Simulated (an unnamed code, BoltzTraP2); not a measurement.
**Band extrema and thermoelectric coefficients of HBr**

Aim: where do the bands of HBr have their extrema, how heavy are electrons and holes, and what Seebeck coefficient follows?

Method: DFT PBE, scalar-relativistic, plane waves, PAW, in the unnamed code.

The database entry behind the starting cell is an old determination (1933), so it need not match the best structure at ambient conditions.

## (1) The structure

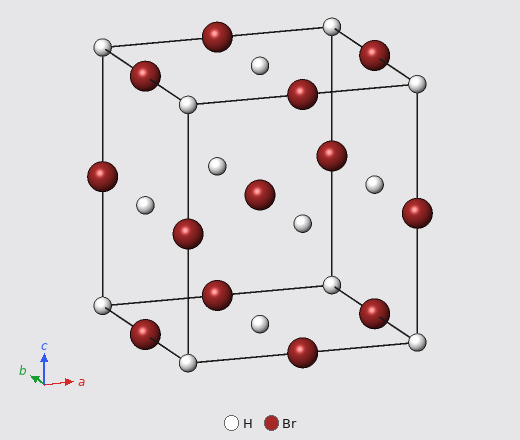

The cell as given, slightly off an axis (hydrogen white, bromine red). This picture shows the conventional cell, with its axes. Some periodic images of atoms are drawn too.

## (2) A first look on a coarse mesh

A cheap first run: it tells metal from semiconductor and sets the mesh and the occupations of what follows.

Input file input.yaml:

```yaml
crystal:
  lattice:
    - [0.0, 2.82, 3.0315]
    - [2.7775, 0.0, 3.0315]
    - [2.7775, 2.82, 0.0]
  atoms:
    - { symbol: H, position: [0.0, 0.0, 0.0] }
    - { symbol: Br, position: [0.5, 0.5, 0.5] }
kpoints:
  mp_grid: { grid: [6, 6, 6] }
hamiltonian:
  xc: pbe
scf:
  occupations: { method: gaussian, width: 0.1 }
output:
  forces: true
  stress: true
  eigenvalues: true
```

Started as:

```sh
dft run input.yaml --threads 2 --pin off --max-ram 5120MiB --backend cpu --events-out ev --progress --plain --runs-dir out
```

Numbers of over 12 decimals in the logs are rounded to 6 here.

The program printed:

```text
Engine: dft, aarch64-unknown-linux-gnu
Pseudopotentials: kind: paw
Pseudopotential: H, paw, valence charge 1, recommended cutoff 420 eV (normal), H.paw
Pseudopotential: Br, paw, valence charge 7, recommended cutoff 420 eV (normal), Br.paw
Functional definition: PBE
  parameter kappa = 0.804
  parameter beta = 0.066725
  exchange = pbe_x(kappa = kappa, mu = beta*pi^2/3)
  correlation = pbe_c(beta = beta)
Crystal: 2 atoms, lattice volume = 47.489 Å³
Basis set: ecut = 420 eV, 927 PW (Γ), exchange–correlation on 60×60×54 points (8 copies of the dense FFT grid, shifted against one another)
Bands: 8, of which v1, the nominal top of the filled ones, is band 4 counted from 1 (3 counted from 0)
Symmetry: 8 space group operations
Space group: Fmmm (ITA 69), of the structure as read, at distance tolerance 3.6e-5 Å
k-points: 46 of 216
Non-local potential: H, projectors of the file, l = 0: 2, l = 1: 1
Non-local potential: Br, projectors of the file, l = 0: 2, l = 1: 2, l = 2: 2
PAW form: soft (Blöchl's): semilocal exchange-correlation on the pseudo side does not see the compensation charge
PAW one-centre angular grid: H, 110 points (default); XC on 64 Gauss nodes
PAW one-centre angular grid: Br, 110 points (default); XC on 64 Gauss nodes
Initial density: superposition of atomic densities (neutral atoms: chi_scale 0, normalization atom), corrected by the library's trained network
Initial wavefunctions: pseudopotential atomic-orbital guess
Functional: x = pbe(κ = 0.804, μ = 0.219515), c = pbe(β = 0.066725)
SCF iter   1: F=—  HF=-2796.679965 eV  |F-HF|=—  |Δ(HF+E_count)|=         —  Δρ=2.49e-3  dr2=4.92e-3  ethr=1.77e-3  ⟨swp⟩=6.7  Hψ=2913  notcnv=0
preconditioner: auto → none  [metal: Δε(μ)=0.077 eV  Ē_g=12.019 eV  σ=0.100 eV  W_gap=0.41  n_scr=8 (ndim 8)  ℏωp=15.2 eV  f_vac=0.000  D(μ)=0.85/eV (n_scr^D=0)  sad-step TF]
SCF iter   2: F=—  HF=-2796.681745 eV  |F-HF|=—  |Δ(HF+E_count)|=   1.78e-3  Δρ=9.41e-4  dr2=3.90e-4  ethr=6.15e-5  ⟨swp⟩=1.1  Hψ=748  notcnv=0
SCF iter   3: F=—  HF=-2796.682272 eV  |F-HF|=—  |Δ(HF+E_count)|=   5.27e-4  Δρ=5.85e-4  dr2=2.23e-4  ethr=4.87e-6  ⟨swp⟩=2.1  Hψ=527  notcnv=0
SCF iter   4: F=—  HF=-2796.682305 eV  |F-HF|=—  |Δ(HF+E_count)|=   3.28e-5  Δρ=3.33e-4  dr2=9.48e-5  ethr=2.78e-6  ⟨swp⟩=1.0  Hψ=368  notcnv=0
SCF iter   5: F=—  HF=-2796.682293 eV  |F-HF|=—  |Δ(HF+E_count)|=   1.16e-5  Δρ=1.46e-4  dr2=1.97e-5  ethr=1.19e-6  ⟨swp⟩=1.0  Hψ=368  notcnv=0
SCF iter   6: F=—  HF=-2796.682292 eV  |F-HF|=—  |Δ(HF+E_count)|=   1.04e-6  Δρ=4.95e-5  dr2=2.31e-6  ethr=2.46e-7  ⟨swp⟩=1.0  Hψ=370  notcnv=0
SCF iter   7: F=-2796.682292 eV  HF=-2796.682292 eV  |F-HF|=2.65e-8  |Δ(HF+E_count)|=   2.51e-7  Δρ=7.10e-6  dr2=4.61e-8  ethr=1.25e-9  ⟨swp⟩=4.0  Hψ=1527  notcnv=0
SCF 1 converged in 7 iterations: F = -2796.682292 eV  dr2 = 4.61e-8
  greatest PAW one-centre occupation: 0.924 electrons in one spin orbital (limit 2), on the Br atom at site 1 (counted from 0), in its partial waves of l = 0
SCF converged after 7 iterations
Free energy (F): -2796.682292 eV
Harris-Foulkes:  -2796.682292 eV  (|F-HF|=2.65e-8)
Internal energy: -2796.677961 eV  (E = F + TS)
E sigma→0 (E₀):  -2796.680127 eV
Entropy (-TS):   -0.004331 eV (-2.165 meV/atom)
Fermi energy:    -0.535202 eV
--- Per-component energies (eV) ---
  E_band       = -37.759557
  E_kinetic    = 138.221627
  E_local      = -242.354554  (includes V_loc(G=0)·N_el)
  E_nonlocal   = 70.694561
  E_hartree    = 58.195215
  E_xc         = -268.350800
  E_vxc        = -108.543937  (∫ρ·V_xc dr)
  E_paw        = -2247.105720  (= ΣΔE_a)
  E_vpaw       = -12.164695  (= ΣTr[D̂ρ^β])
  E_aug_tail   = -0.000637  (compensation charges beyond the density's cutoff)
  E_ewald      = -305.977654
  E_smearing   = -0.004331  (= −TS)
  E_closure    = -0.000000  (closes the sum)
  Σ components = -2796.682292   (vs F -2796.682292, Δ=0.00e0)
--- Forces (eV/Å), atoms counted from 1 ---
  atom   1  H     -0.00000000    -0.00000000    -0.00000000
  atom   2  Br     0.00000000     0.00000000     0.00000000
  max |Σ_I F_I| component: 1.04e-30 eV/Å
--- Stress (GPa, compression-positive) ---
       -9.217563       0.000000      -0.000000
        0.000000      -7.979856      -0.000000
       -0.000000      -0.000000      -3.903337
  P = ⅓ Tr σ = -7.0336 GPa (-70.336 kbar)
--- Band table (eV; the first three rows and the last of 46) ---
  k-point 0: bands = ["-13.8902", "-1.1042", "-0.6227", "-0.5847", "-0.5082", "9.3200", "10.4724", "11.0057"]
  k-point 1: bands = ["-13.8109", "-2.2321", "-0.6297", "-0.6125", "0.3821", "8.5877", "10.3907", "10.6695"]
  k-point 2: bands = ["-13.6437", "-3.3167", "-0.7760", "-0.6774", "1.1439", "7.1309", "9.6362", "10.2768"]
  k-point 45: bands = ["-13.5301", "-2.4258", "-1.2021", "-1.1322", "-1.1136", "8.0421", "10.8162", "13.0123"]
```

Wall time 0.61 s (2 threads of Arm Neoverse V2, shared host); peak memory 0.27 GiB.

Numbers from this step:

```
free energy                  : -2796.6823 eV
energy at zero smearing      : -2796.6801 eV
smearing term TS             : 0.004331 eV
pressure                     : -7.034 GPa
energy per atom              : -1398.3401 eV
volume per atom              : 23.74 Å³
gap on the ground-state mesh : 0 eV
```

The cell starts stretched (-7.0 GPa), and the mesh shows no gap.

## (3) Relaxing the structure, k-mesh 12×12×12, smearing width 0.1 eV

Band edges move by tens of meV for each per cent of volume, so cell and ions are relaxed before anything is read from the bands.

input.yaml, the sections that differ from step 2:

```yaml
kpoints:
  mp_grid: { grid: [12, 12, 12] }
output:
  forces: true
  stress: true
  eigenvalues: true
  write_density: true
  write_potential: true
  elf: true
  volumetric_format: npy
relax:
  adjacent_minimum: "off"
  f_tol: 0.005
  max_steps: 80
  cell: { stress_tol: 0.05 }
# crystal, hamiltonian, scf: as in step 2
```

The program printed:

```text
[...]
Crystal: 2 atoms, lattice volume = 47.489 Å³
Basis set: ecut = 420 eV, 927 PW (Γ), exchange–correlation on 60×60×54 points (8 copies of the dense FFT grid, shifted against one another)
Bands: 8, of which v1, the nominal top of the filled ones, is band 4 counted from 1 (3 counted from 0)
Symmetry: 8 space group operations
[...]
k-points: 280 of 1728
[...]
SCF iter   1: F=—  HF=-2796.679073 eV  |F-HF|=—  |Δ(HF+E_count)|=         —  Δρ=1.92e-3  dr2=2.85e-3  ethr=1.77e-3  ⟨swp⟩=6.8  Hψ=17756  notcnv=0
[...]
SCF iter   7: F=-2796.681594 eV  HF=-2796.681594 eV  |F-HF|=5.33e-8  |Δ(HF+E_count)|=   4.53e-7  Δρ=9.25e-6  dr2=8.10e-8  ethr=1.25e-9  ⟨swp⟩=8.0  Hψ=13118  notcnv=0
SCF 1 converged in 7 iterations: F = -2796.681594 eV  dr2 = 8.10e-8
[...]
relax step   1: F+E_penalty+E_count = -2796.68159407 eV  Δ(F+E_penalty+E_count) = +0.000e0 eV  max|allowed force component| = 6.317e-30 eV/Å  Δτ_max = 0.0000 Å  P = -7.081 GPa  Ω = 47.489 Å³  (7 SCF iters, dr2 threshold 1.00e-7 eV, accepted)
Crystal: 2 atoms, lattice volume = 42.365 Å³
Basis set: ecut = 420 eV, 825 PW (Γ), exchange–correlation on 60×60×54 points (8 copies of the dense FFT grid, shifted against one another)
[...]
iter 1 solved again at ethr=2.68e-5 eV; its pass at ethr=3.10e-3 eV (dr2=2.14e-3 eV) is discarded
[...]
SCF iter   6: F=-2796.940273 eV  HF=-2796.940273 eV  |F-HF|=3.48e-10  |Δ(HF+E_count)|=   2.14e-8  Δρ=1.90e-6  dr2=9.95e-10  ethr=6.69e-11  ⟨swp⟩=5.9  Hψ=12092  notcnv=0
SCF 2 converged in 6 iterations: F = -2796.940273 eV  dr2 = 9.95e-10
[...]
relax step   2: F+E_penalty+E_count = -2796.94027261 eV  Δ(F+E_penalty+E_count) = -2.587e-1 eV  max|allowed force component| = 3.155e-30 eV/Å  Δτ_max = 0.0000 Å  P = -7.108 GPa  Ω = 42.365 Å³  energy of the carried Pulay correction = +1.013e-3 eV  (6 SCF iters, dr2 threshold 2.00e-7 eV, accepted)
Crystal: 2 atoms, lattice volume = 38.340 Å³
Basis set: ecut = 420 eV, 757 PW (Γ), exchange–correlation on 60×60×54 points (8 copies of the dense FFT grid, shifted against one another)
[...]
SCF iter   6: F=-2797.168092 eV  HF=-2797.168092 eV  |F-HF|=4.50e-10  |Δ(HF+E_count)|=   5.48e-9  Δρ=1.59e-6  dr2=7.82e-10  ethr=3.65e-11  ⟨swp⟩=6.2  Hψ=12908  notcnv=0
SCF 3 converged in 6 iterations: F = -2797.168092 eV  dr2 = 7.82e-10
relax step   3: F+E_penalty+E_count = -2797.16809180 eV  Δ(F+E_penalty+E_count) = -2.278e-1 eV  max|allowed force component| = 3.106e-30 eV/Å  Δτ_max = 0.0000 Å  P = -6.502 GPa  Ω = 38.340 Å³  energy of the carried Pulay correction = +1.888e-3 eV  (6 SCF iters, dr2 threshold 2.00e-7 eV, accepted)
[... from here on, the SCF cycles and remarks between the steps are left out ...]
relax step   4: F+E_penalty+E_count = -2797.36608560 eV  Δ(F+E_penalty+E_count) = -1.980e-1 eV  max|allowed force component| = 1.864e-29 eV/Å  Δτ_max = 0.0000 Å  P = -5.250 GPa  Ω = 35.289 Å³  energy of the carried Pulay correction = +2.604e-3 eV  (6 SCF iters, dr2 threshold 2.00e-7 eV, accepted)
relax step   5: F+E_penalty+E_count = -2797.54469596 eV  Δ(F+E_penalty+E_count) = -1.786e-1 eV  max|allowed force component| = 2.367e-29 eV/Å  Δτ_max = 0.0000 Å  P = -3.498 GPa  Ω = 33.103 Å³  energy of the carried Pulay correction = +3.146e-3 eV  (6 SCF iters, dr2 threshold 2.00e-7 eV, accepted)
relax step   6: F+E_penalty+E_count = -2797.73727026 eV  Δ(F+E_penalty+E_count) = -1.926e-1 eV  max|allowed force component| = 7.272e-30 eV/Å  Δτ_max = 0.0000 Å  P = -1.290 GPa  Ω = 31.418 Å³  energy of the carried Pulay correction = +3.582e-3 eV  (6 SCF iters, dr2 threshold 2.00e-7 eV, accepted)
relax step   7: F+E_penalty+E_count = -2797.97667875 eV  Δ(F+E_penalty+E_count) = -2.394e-1 eV  max|allowed force component| = 3.128e-30 eV/Å  Δτ_max = 0.0000 Å  P = +1.268 GPa  Ω = 30.150 Å³  energy of the carried Pulay correction = +3.923e-3 eV  (6 SCF iters, dr2 threshold 2.00e-7 eV, accepted)
relax step   8: F+E_penalty+E_count = -2798.22026817 eV  Δ(F+E_penalty+E_count) = -2.436e-1 eV  max|allowed force component| = 1.262e-29 eV/Å  Δτ_max = 0.0000 Å  P = +4.950 GPa  Ω = 29.135 Å³  energy of the carried Pulay correction = +4.203e-3 eV  (6 SCF iters, dr2 threshold 2.00e-7 eV, accepted)
relax step   9: F+E_penalty+E_count = -2798.42134218 eV  Δ(F+E_penalty+E_count) = -2.011e-1 eV  max|allowed force component| = 1.223e-29 eV/Å  Δτ_max = 0.0000 Å  P = +5.764 GPa  Ω = 29.929 Å³  energy of the carried Pulay correction = +3.970e-3 eV  (6 SCF iters, dr2 threshold 2.00e-7 eV, accepted)
relax step  10: F+E_penalty+E_count = -2798.56204338 eV  Δ(F+E_penalty+E_count) = -1.407e-1 eV  max|allowed force component| = 9.318e-30 eV/Å  Δτ_max = 0.0000 Å  P = +4.921 GPa  Ω = 31.544 Å³  energy of the carried Pulay correction = +3.515e-3 eV  (6 SCF iters, dr2 threshold 2.00e-7 eV, accepted)
relax step  11: F+E_penalty+E_count = -2798.67342488 eV  Δ(F+E_penalty+E_count) = -1.114e-1 eV  max|allowed force component| = 1.302e-29 eV/Å  Δτ_max = 0.0000 Å  P = +2.939 GPa  Ω = 34.156 Å³  energy of the carried Pulay correction = +2.814e-3 eV  (6 SCF iters, dr2 threshold 2.00e-7 eV, accepted)
relax step  12: F+E_penalty+E_count = -2798.75607685 eV  Δ(F+E_penalty+E_count) = -8.265e-2 eV  max|allowed force component| = 9.491e-30 eV/Å  Δτ_max = 0.0000 Å  P = +3.283 GPa  Ω = 36.112 Å³  energy of the carried Pulay correction = +2.314e-3 eV  (5 SCF iters, dr2 threshold 2.00e-7 eV, accepted)
relax step  13: F+E_penalty+E_count = -2798.81011017 eV  Δ(F+E_penalty+E_count) = -5.403e-2 eV  max|allowed force component| = 4.930e-32 eV/Å  Δτ_max = 0.0000 Å  P = +2.335 GPa  Ω = 38.212 Å³  energy of the carried Pulay correction = +1.814e-3 eV  (4 SCF iters, dr2 threshold 2.00e-7 eV, accepted)
relax step  14: F+E_penalty+E_count = -2798.84629971 eV  Δ(F+E_penalty+E_count) = -3.619e-2 eV  max|allowed force component| = 6.508e-30 eV/Å  Δτ_max = 0.0000 Å  P = +0.740 GPa  Ω = 41.093 Å³  energy of the carried Pulay correction = +1.163e-3 eV  (5 SCF iters, dr2 threshold 2.00e-7 eV, accepted)
relax step  15: F+E_penalty+E_count = -2798.86107986 eV  Δ(F+E_penalty+E_count) = -1.478e-2 eV  max|allowed force component| = 3.106e-30 eV/Å  Δτ_max = 0.0000 Å  P = +0.166 GPa  Ω = 44.125 Å³  energy of the carried Pulay correction = +5.130e-4 eV  (4 SCF iters, dr2 threshold 2.00e-7 eV, accepted)
relax step  16: F+E_penalty+E_count = -2798.86113591 eV  Δ(F+E_penalty+E_count) = -5.605e-5 eV  max|allowed force component| = 3.131e-30 eV/Å  Δτ_max = 0.0000 Å  P = -0.023 GPa  Ω = 44.418 Å³  energy of the carried Pulay correction = +4.526e-4 eV  (3 SCF iters, dr2 threshold 2.00e-7 eV, accepted)
relax step  17: F+E_penalty+E_count = -2798.86114254 eV  Δ(F+E_penalty+E_count) = -6.633e-6 eV  max|allowed force component| = 1.262e-29 eV/Å  Δτ_max = 0.0000 Å  P = +0.000 GPa  Ω = 44.398 Å³  energy of the carried Pulay correction = +4.564e-4 eV  (3 SCF iters, dr2 threshold 8.73e-9 eV, accepted)
relax step  18: F+E_penalty+E_count = -2798.89534569 eV  Δ(F+E_penalty+E_count) = -3.420e-2 eV  max|allowed force component| = 1.262e-29 eV/Å  Δτ_max = 0.0000 Å  P = +0.785 GPa  Ω = 44.398 Å³  stress off target by 1.44e0 GPa  SCF on the basis re-selected at this cell (its energy is not comparable with the rows above)  (6 SCF iters)
relax step  19: F+E_penalty+E_count = -2798.91121216 eV  Δ(F+E_penalty+E_count) = -1.587e-2 eV  max|allowed force component| = 3.180e-30 eV/Å  Δτ_max = 0.0000 Å  P = +0.538 GPa  Ω = 47.003 Å³  energy of the carried Pulay correction = -7.325e-4 eV  (4 SCF iters, dr2 threshold 2.00e-7 eV, accepted)
relax step  20: F+E_penalty+E_count = -2798.92289534 eV  Δ(F+E_penalty+E_count) = -1.168e-2 eV  max|allowed force component| = 3.205e-30 eV/Å  Δτ_max = 0.0000 Å  P = +0.304 GPa  Ω = 50.263 Å³  energy of the carried Pulay correction = -1.593e-3 eV  (4 SCF iters, dr2 threshold 2.00e-7 eV, accepted)
relax step  21: F+E_penalty+E_count = -2798.92779726 eV  Δ(F+E_penalty+E_count) = -4.902e-3 eV  max|allowed force component| = 6.705e-30 eV/Å  Δτ_max = 0.0000 Å  P = +0.150 GPa  Ω = 52.986 Å³  energy of the carried Pulay correction = -2.270e-3 eV  (4 SCF iters, dr2 threshold 2.00e-7 eV, accepted)
relax step  22: F+E_penalty+E_count = -2798.92920138 eV  Δ(F+E_penalty+E_count) = -1.404e-3 eV  max|allowed force component| = 6.311e-30 eV/Å  Δτ_max = 0.0000 Å  P = +0.011 GPa  Ω = 55.871 Å³  energy of the carried Pulay correction = -2.948e-3 eV  (4 SCF iters, dr2 threshold 1.60e-7 eV, accepted)
relax step  23: F+E_penalty+E_count = -2798.92916442 eV  Δ(F+E_penalty+E_count) = +3.696e-5 eV  max|allowed force component| = 1.553e-30 eV/Å  Δτ_max = 0.0000 Å  P = -0.001 GPa  Ω = 56.071 Å³  energy of the carried Pulay correction = -2.993e-3 eV  (5 SCF iters, accepted)
relax step  24: F+E_penalty+E_count = -2798.93604663 eV  Δ(F+E_penalty+E_count) = -6.882e-3 eV  max|allowed force component| = 3.131e-30 eV/Å  Δτ_max = 0.0000 Å  P = +0.109 GPa  Ω = 56.071 Å³  stress off target by 1.86e-1 GPa  SCF on the basis re-selected at this cell (its energy is not comparable with the rows above)  (6 SCF iters)
relax step  25: F+E_penalty+E_count = -2798.93735882 eV  Δ(F+E_penalty+E_count) = -1.312e-3 eV  max|allowed force component| = 1.578e-30 eV/Å  Δτ_max = 0.0000 Å  P = +0.069 GPa  Ω = 58.471 Å³  energy of the carried Pulay correction = -5.975e-4 eV  (4 SCF iters, dr2 threshold 8.67e-8 eV, accepted)
relax step  26: F+E_penalty+E_count = -2798.93756026 eV  Δ(F+E_penalty+E_count) = -2.014e-4 eV  max|allowed force component| = 1.223e-29 eV/Å  Δτ_max = 0.0000 Å  P = +0.016 GPa  Ω = 61.818 Å³  energy of the carried Pulay correction = -1.568e-3 eV  (5 SCF iters, dr2 threshold 2.67e-8 eV, accepted)
relax step  27: F+E_penalty+E_count = -2798.93727283 eV  Δ(F+E_penalty+E_count) = +2.874e-4 eV  max|allowed force component| = 6.311e-30 eV/Å  Δτ_max = 0.0000 Å  P = +0.003 GPa  Ω = 63.011 Å³  energy of the carried Pulay correction = -1.954e-3 eV  (6 SCF iters, accepted)
relax step  28: F+E_penalty+E_count = -2798.93720598 eV  Δ(F+E_penalty+E_count) = +6.685e-5 eV  max|allowed force component| = 1.578e-30 eV/Å  Δτ_max = 0.0000 Å  P = +0.000 GPa  Ω = 63.218 Å³  energy of the carried Pulay correction = -2.024e-3 eV  (5 SCF iters, accepted)
Basis set: ecut = 420 eV, 1253 PW (Γ), exchange–correlation on 90×64×64 points (8 copies of the dense FFT grid, shifted against one another)
[...]
SCF iter   6: F=-2798.939284 eV  HF=-2798.939284 eV  |F-HF|=2.21e-10  |Δ(HF+E_count)|=  4.62e-10  Δρ=8.22e-8  dr2=1.26e-12  ethr=1.00e-12  ⟨swp⟩=7.7  Hψ=12191  notcnv=0
SCF 29 converged in 6 iterations: F = -2798.939284 eV  dr2 = 1.26e-12
relax step  29: F+E_penalty+E_count = -2798.93928448 eV  Δ(F+E_penalty+E_count) = -2.078e-3 eV  max|allowed force component| = 1.578e-30 eV/Å  Δτ_max = 0.0000 Å  P = -0.003 GPa  Ω = 63.218 Å³  stress off target by 2.35e-2 GPa  SCF on the basis re-selected at this cell (its energy is not comparable with the rows above)  (6 SCF iters)
[...]
SCF converged after 6 iterations
Free energy (F): -2798.939284 eV
[...]
Internal energy: -2798.939284 eV  (E = F + TS)
E sigma→0 (E₀):  -2798.939284 eV
Fermi energy:    -1.979249 eV
[...]
--- Stress (GPa, compression-positive) ---
       -0.023473       0.000000      -0.000000
        0.000000       0.008352      -0.000000
       -0.000000      -0.000000       0.005598
  P = ⅓ Tr σ = -0.0032 GPa (-0.032 kbar)
--- Band table (eV; the first three rows and the last of 280) ---
[...]
--- Relaxed structure (26 steps of the walk, 26 accepted, 3 SCFs on fresh bases) ---
  F+E_penalty+E_count = -2798.93928448 eV   max|allowed force component| = 1.578e-30 eV/Å   (the final SCF, on the basis selected at the relaxed cell)
  cell:  # Å, volume = 63.2179 Å³
    - [-6.252722064203802e-18, 4.333006, 4.341849]
    - [1.680143, 0, 4.341849]
    - [1.680143, 4.333006, -5.728825839790862e-18]
  atoms:
    - { symbol: H, position: [0, 0, 0] }
    - { symbol: Br, position: [0.5, 0.5, 0.5] }
```

The job ended after 1.8 min (2 threads; peak memory 0.47 GiB; 3.5 min of CPU time).

(Continued in part 2 of 4.)

[Launcher and loader lines and one remark on files are left out of these logs.]

[Logs are printed without paths, hosts, clocks, repeated set-up lines and the standing remarks that a program may print on its own settings, such as how far it seeks lower states.]

[Hosts, paths, dates, database ids (printed as entryN), source tags and the programs' standing remarks are cut or masked in the printed files.]
